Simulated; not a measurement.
System: GdZn, space group Pm-3m.

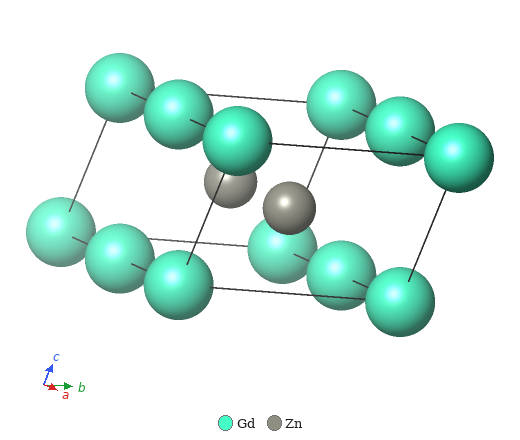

The structure (gadolinium teal, zinc grey). Some periodic images of atoms are drawn too.

```
Gd Zn
1.0
     7.23600    0.00000    0.00000
     3.61800    3.61800    0.00000
     3.61800    0.00000    3.61800
Gd Zn
2 2
Direct
  0.00000 0.00000 0.00000
  0.50000 0.00000 0.00000
  0.75000 0.50000 0.50000
  0.25000 0.50000 0.50000
```

Method: PBEsol with U = 6 eV on Gd f; plane-wave spin-polarised DFT, collinear, default PAW files, self-consistent single point. Settings: cutoff 420 eV, 5×10×10 k-mesh, Fermi-Dirac occupations, smearing width 0.1 eV, initial order antiferro q=(1/2,1/2,1/2) +-, supercell matrix ([2, 0, 0], [1, 1, 0], [1, 0, 1]), start orbitals atoms, starting moments 7 -7 0 0 μB. Functional: PBEsol with U = 6 eV on Gd f. The cell is a database entry; whether it is the phase that this substance takes at low temperature was not checked, so the results belong to this structure alone. The 4f shell is half filled, so it carries no orbital moment to first order.

The database entry behind the starting cell differs from later determinations by our own check (about 0.4 % long), so it need not match the best structure at ambient conditions.

In doubt: warnings of the run leave room for a lower electronic state, so energies may not be the lowest and differences between runs may mislead.

Predict the site moment.

By Hund's rule a half-filled 4f shell holds seven parallel spins, so Gd carries about 7 μB. Opposed moments of equal size cancel, so the cell has no net moment. Symmetry leaves 2 kinds of site among the 4 atoms, and equivalent atoms carry values of equal size. Of the site moment by atom, the largest in size is 7.14 μB, on Gd1.

Site moment by atom:

| atom | site moment (μB) |
| --- | --- |
| Gd1 | 7.14 |
| Gd2 | -7.14 |
| Zn3 | 0.00 |
| Zn4 | 0.00 |

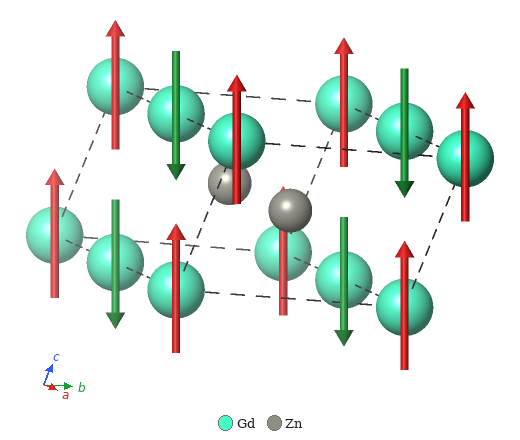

Site moment as arrows, the longest 7.14 μB. Up and down stand for the sign. Arrows give size and sign along the axis of quantisation, drawn up and down the page. The two directions have two colours.

Cost of the run (SCF, PBEsol+U, spin-polarised, GdZn, 4 atoms, k-mesh 5×10×10, cutoff 420 eV): 4.2 s of wall time on 4 threads of Arm Neoverse V2, shared host.

[Logs and program files are shortened in this print: banners, set-up blocks, solver, clock and traceback lines can be left out without a mark of their own.]

[Logs are printed without paths, hosts, clocks, repeated set-up lines and the standing remarks that a program may print on its own settings, such as how far it seeks lower states.]

[Hosts, paths, dates, database ids (printed as entryN), source tags and the programs' standing remarks are cut or masked in the printed files.]

[Where a cell is said to come from a database of computed structures, the database is the Materials Project.]
